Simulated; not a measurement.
## Single-point calculation, with input and output: Ca₂GePd₃

Ca₂GePd₃ (6 atoms in the cell), computed with DFT PBE, scalar-relativistic, plane waves, PAW, no spin polarisation.

The structure derives from a Materials Project entry. Figures and captions count atoms from 1; the log counts them from 0 in places.

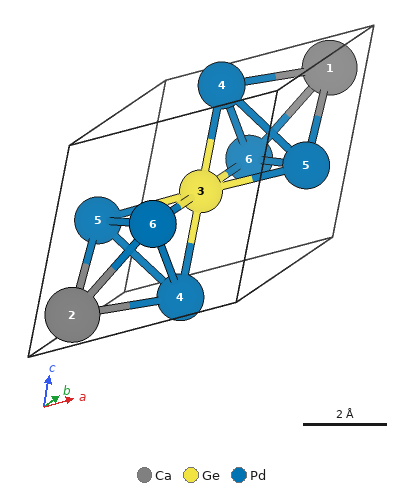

Fig. 1: The structure as given in the input (ball-and-stick view of the cell of the calculation, seen slightly off an axis; atoms are numbered from 1 in the order of the input). An atom can appear more than once, as a periodic image. Near neighbours in the periodic cell (some may lie outside the picture): Ca has 4 Ca at 3.17 to 3.38 Å, 3 Ge at 3.27 Å and 9 Pd at 3.00 to 3.26 Å; Ge has 6 Ca at 3.27 Å and 6 Pd at 2.61 to 2.64 Å; Pd has 6 Ca at 3.00 to 3.26 Å, 2 Ge at 2.61 to 2.64 Å and 4 Pd at 2.76 to 2.85 Å.

Summary

| quantity | value |
| --- | --- |
| outcome | converged |
| space group (tolerance 0.01 Å) | P1 (1) |
| electrons treated | 88 |
| free energy | −28851.9319 eV |
| Fermi energy | 14.110 eV |
| gap on the k-point mesh | none (metallic) |
| pressure | 2.16 GPa |
| largest force (length of the vector) | 0.317 eV/Å |
| hardware | 2 threads of Arm Neoverse N1, 98 GiB of memory available, shared host |
| wall time | 3.3 min (CPU time 6.5 min) |
| peak memory | 1.4 GiB |

Input
```yaml
crystal:
  lattice:
    - [2.8056907297, 1.6198662981, 4.1249816223]
    - [-2.8056907297, 1.6198662981, 4.1249816223]
    - [0.0, -3.2397325961, 4.1249816223]
  atoms:
    - { symbol: Ca, position: [0.87205044, 0.87205044, 0.87205044] }
    - { symbol: Ca, position: [0.12794956, 0.12794956, 0.12794956] }
    - { symbol: Ge, position: [0.5, 0.5, 0.5] }
    - { symbol: Pd, position: [0.5, 0.5, 0.0] }
    - { symbol: Pd, position: [0.0051444575, 0.5051444575, 0.489711085] }
    - { symbol: Pd, position: [0.5, 0.0, 0.5] }
basis:
  ecutwfc: 420
  fft_grid_basis: typed
kpoints:
  mp_grid: { grid: [9, 9, 9] }
hamiltonian:
  xc: pbe
  pseudopotentials: { kind: paw }
scf:
  occupations: { method: gaussian, width: 0.05 }
output:
  forces: true
  stress: true
  eigenvalues: true
  bader: true
  write_density: true
  volumetric_format: npy
```

Command:
```bash
dft run input.yaml --threads 2 --pin off --max-ram 4096MiB --backend cpu --events-out ev --progress --plain --runs-dir out
```

The program's output
```
Engine: dft, aarch64-unknown-linux-gnu
Pseudopotentials: kind: paw
Pseudopotential: Ca, paw, valence charge 10, recommended cutoff 420 eV (normal), Ca.paw
Pseudopotential: Ge, paw, valence charge 14, recommended cutoff 420 eV (normal), Ge.paw
Pseudopotential: Pd, paw, valence charge 18, recommended cutoff 420 eV (normal), Pd.paw
Functional definition: PBE
  parameter kappa = 0.804
  parameter beta = 0.06672455060314922
  exchange = pbe_x(kappa = kappa, mu = beta*pi^2/3)
  correlation = pbe_c(beta = beta)
Crystal: 6 atoms, lattice volume = 112.484 Å³
Basis set: ecut = 420 eV, 2197 PW (Γ), exchange–correlation on 72×72×72 points (8 copies of the dense FFT grid, shifted against one another)
Bands: 53, of which v1, the nominal top of the filled ones, is band 44 counted from 1 (43 counted from 0)
Symmetry: 1 space group operations
Space group: P1 (ITA 1), of the structure as read, at distance tolerance 4.8e-5 Å
k-points: 365 of 729 (time reversal used)
Non-local potential: Ca, projectors of the file, l = 0: 3, l = 1: 2, l = 2: 2
Non-local potential: Ge, projectors of the file, l = 0: 2, l = 1: 2, l = 2: 3, l = 3: 1
Non-local potential: Pd, projectors of the file, l = 0: 2, l = 1: 2, l = 2: 2, l = 3: 1
PAW form: soft (Blöchl's): semilocal exchange-correlation on the pseudo side does not see the compensation charge
PAW one-centre angular grid: Ca, 110 points (default); XC on 64 Gauss nodes
PAW one-centre angular grid: Ge, 590 points (default); XC on 64 Gauss nodes
PAW one-centre angular grid: Pd, 590 points (default); XC on 64 Gauss nodes
Initial density: superposition of atomic densities (neutral atoms: chi_scale 0, normalization atom), corrected by the library's trained network
Initial wavefunctions: pseudopotential atomic-orbital guess
Functional: x = pbe(κ = 0.804, μ = 0.2195149727645171), c = pbe(β = 0.06672455060314922)
SCF iter   1: F=—  HF=-28851.929446 eV  |F-HF|=—  |Δ(HF+E_count)|=         —  Δρ=3.26e-3  dr2=1.11e-2  ethr=1.77e-3  ⟨swp⟩=8.1  Hψ=80147  notcnv=0  defer=150
preconditioner: auto → Kerker (q_TF=auto, 2.619 Å⁻¹)  [metal: Δε(μ)=0.015 eV  Ē_g=13.149 eV  σ=0.050 eV  W_gap=0.17  n_scr=26 (ndim 8)  ℏωp=27.1 eV  f_vac=0.000  D(μ)=2.79/eV (n_scr^D=14)]
SCF iter   2: F=—  HF=-28851.932022 eV  |F-HF|=—  |Δ(HF+E_count)|=   2.58e-3  Δρ=1.42e-3  dr2=2.11e-3  ethr=1.26e-5  ⟨swp⟩=2.0  Hψ=26067  notcnv=0  defer=328
SCF iter   3: F=—  HF=-28851.931943 eV  |F-HF|=—  |Δ(HF+E_count)|=   7.86e-5  Δρ=7.77e-4  dr2=7.22e-4  ethr=2.40e-6  ⟨swp⟩=1.0  Hψ=18189  notcnv=0  defer=328
SCF iter   4: F=—  HF=-28851.931908 eV  |F-HF|=—  |Δ(HF+E_count)|=   3.56e-5  Δρ=1.91e-4  dr2=5.52e-5  ethr=8.20e-7  ⟨swp⟩=2.0  Hψ=24385  notcnv=0  defer=328
SCF iter   5: F=—  HF=-28851.931879 eV  |F-HF|=—  |Δ(HF+E_count)|=   2.87e-5  Δρ=4.43e-5  dr2=4.06e-6  ethr=6.27e-8  ⟨swp⟩=2.2  Hψ=25781  notcnv=0  defer=328
SCF iter   6: F=—  HF=-28851.931879 eV  |F-HF|=—  |Δ(HF+E_count)|=   3.17e-8  Δρ=1.67e-5  dr2=5.05e-7  ethr=4.62e-9  ⟨swp⟩=2.0  Hψ=27235  notcnv=0  defer=328
SCF iter   7: F=-28851.931879 eV  HF=-28851.931879 eV  |F-HF|=1.22e-7  |Δ(HF+E_count)|=   4.43e-8  Δρ=6.46e-6  dr2=5.52e-8  ethr=1.14e-10  ⟨swp⟩=8.7  Hψ=76484  notcnv=0
SCF 1 converged in 7 iterations: F = -28851.931879 eV  dr2 = 5.52e-8
  greatest PAW one-centre occupation: 0.999 electrons in one spin orbital (limit 2), on the Pd atom at site 4 (counted from 0), in its partial waves of l = 0
SCF converged after 7 iterations
Free energy (F): -28851.931879 eV
Harris-Foulkes:  -28851.931879 eV  (|F-HF|=1.22e-7)
Internal energy: -28851.928417 eV  (E = F + TS)
E sigma→0 (E₀):  -28851.930148 eV
Entropy (-TS):   -0.003462 eV (-0.577 meV/atom)
Fermi energy:    14.110430 eV
--- Per-component energies (eV) ---
  E_band       = -978.691037
  E_kinetic    = 2216.756078
  E_local      = -10760.001151  (includes V_loc(G=0)·N_el)
  E_nonlocal   = 1195.800889
  E_hartree    = 4424.861045
  E_xc         = -860.033604
  E_vxc        = -1047.186269  (∫ρ·V_xc dr)
  E_paw        = -14988.895528  (= ΣΔE_a)
  E_vpaw       = -1433.800911  (= ΣTr[D̂ρ^β])
  E_aug_tail   = 0.000833  (compensation charges beyond the density's cutoff)
  E_ewald      = -10080.416978
  E_smearing   = -0.003462  (= −TS)
  E_closure    = 0.000000  (closes the sum)
  Σ components = -28851.931879   (vs F -28851.931879, Δ=0.00e0)
--- Forces (eV/Å), atoms counted from 1 ---
  atom   1  Ca    -0.00991498     0.02642559     0.02138665
  atom   2  Ca    -0.00957665     0.02558012    -0.04692361
  atom   3  Ge     0.03966075     0.02419306     0.07466835
  atom   4  Pd     0.09982961     0.20188491    -0.01841244
  atom   5  Pd    -0.13155467    -0.28737365    -0.02740706
  atom   6  Pd     0.01156526     0.00927909    -0.00330494
  max |Σ_I F_I| component: 1.09e-5 eV/Å
--- Stress (GPa, compression-positive) ---
        2.384333       0.027646       0.003761
        0.027646       2.411245      -0.001085
        0.003761      -0.001085       1.673369
  P = ⅓ Tr σ = 2.1563 GPa (21.563 kbar)
--- Band table (eV; the first three rows and the last of 365) ---
  k-point 0: bands = ["-70.5597", "-70.5386", "-70.5382", "-36.4611", "-36.3586", "-36.3584", "-36.3274", "-36.2771", "-36.2761", "-36.1631", "-36.1626", "-36.1574", "-27.0158", "-26.9381", "-10.4014", "-10.4013", "-10.3897", "-10.3897", "-10.3870", "-8.2007", "-8.1045", "-8.1043", "-7.9509", "-7.9508", "-7.9345", "4.0903", "8.8525", "9.2443", "9.7856", "9.7907", "10.2974", "10.4443", "10.4477", "11.3611", "11.3646", "11.9351", "11.9750", "11.9938", "12.0647", "12.0738", "12.0903", "12.1233", "12.3831", "13.4188", "14.4359", "14.4380", "14.9923", "15.0515", "16.2721", "16.2743", "16.8578", "19.0042", "19.0061"]
  k-point 1: bands = ["-70.5591", "-70.5392", "-70.5382", "-36.4567", "-36.3599", "-36.3576", "-36.3257", "-36.2760", "-36.2738", "-36.1683", "-36.1648", "-36.1591", "-27.0142", "-26.9395", "-10.4013", "-10.4008", "-10.3896", "-10.3894", "-10.3868", "-8.2017", "-8.1071", "-8.1058", "-7.9514", "-7.9481", "-7.9331", "4.1483", "8.9128", "9.2885", "9.8038", "9.8477", "10.3103", "10.4271", "10.4615", "11.0512", "11.3604", "11.6880", "11.7345", "11.8910", "11.9801", "12.0492", "12.2840", "12.2995", "12.5487", "13.2401", "14.4217", "14.5989", "14.9460", "15.2099", "16.2651", "16.4839", "16.9218", "18.9228", "18.9917"]
  k-point 2: bands = ["-70.5575", "-70.5408", "-70.5382", "-36.4448", "-36.3635", "-36.3561", "-36.3208", "-36.2744", "-36.2650", "-36.1837", "-36.1740", "-36.1603", "-27.0101", "-26.9436", "-10.4012", "-10.3995", "-10.3893", "-10.3888", "-10.3864", "-8.2043", "-8.1135", "-8.1098", "-7.9524", "-7.9417", "-7.9292", "4.3041", "9.0773", "9.4076", "9.8310", "10.0225", "10.2955", "10.3740", "10.4997", "10.5289", "11.3179", "11.3351", "11.5195", "11.6532", "11.9252", "12.0222", "12.1694", "12.3644", "12.7408", "13.0637", "14.2707", "14.8619", "15.0794", "15.6451", "16.2378", "16.7857", "17.1209", "18.6980", "18.9159"]
  k-point 364: bands = ["-70.5530", "-70.5454", "-70.5381", "-36.4170", "-36.3749", "-36.3536", "-36.3084", "-36.2636", "-36.2347", "-36.2245", "-36.2071", "-36.1605", "-26.9981", "-26.9552", "-10.4002", "-10.3971", "-10.3886", "-10.3876", "-10.3851", "-8.2139", "-8.1287", "-8.1133", "-7.9627", "-7.9269", "-7.9128", "4.7323", "9.0300", "9.5211", "9.8725", "10.1162", "10.3220", "10.3479", "10.6784", "10.8156", "10.9268", "11.0728", "11.1261", "11.1465", "11.2449", "11.4564", "11.9780", "12.1462", "12.5861", "13.6229", "14.8367", "15.2135", "15.3736", "16.0160", "16.1308", "17.0698", "17.7644", "18.1693", "18.5074"]
--- Bader charges: 6 sites ---
  site symbol  charge [e]  shift [e]
     0     Ca      1.2934     0.0000
     1     Ca      1.2928     0.0000
     2     Ge     -0.2446     0.0006
     3     Pd     -0.7803     0.0002
     4     Pd     -0.7806     0.0002
     5     Pd     -0.7806     0.0002
  estimated error of the sums over rays = 4.1e-4 e
```

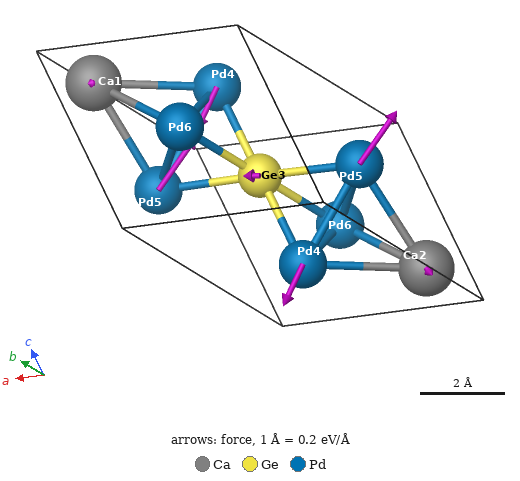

Fig. 2: Forces on the atoms as pink arrows (ball-and-stick view of the cell of the calculation, seen at an oblique angle; atoms are numbered from 1 in the order of the input); the smallest are left out. The largest act on Pd5 (0.32 eV/Å); Pd4 (0.23 eV/Å). The geometry is not a stationary point of this energy.

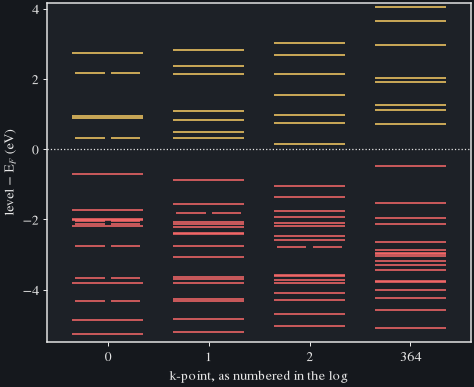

Fig. 3: Kohn–Sham levels near the Fermi level (dotted) at the few k-points that the log prints; levels within 0.02 eV of each other stand side by side. The system is metallic on the full mesh.
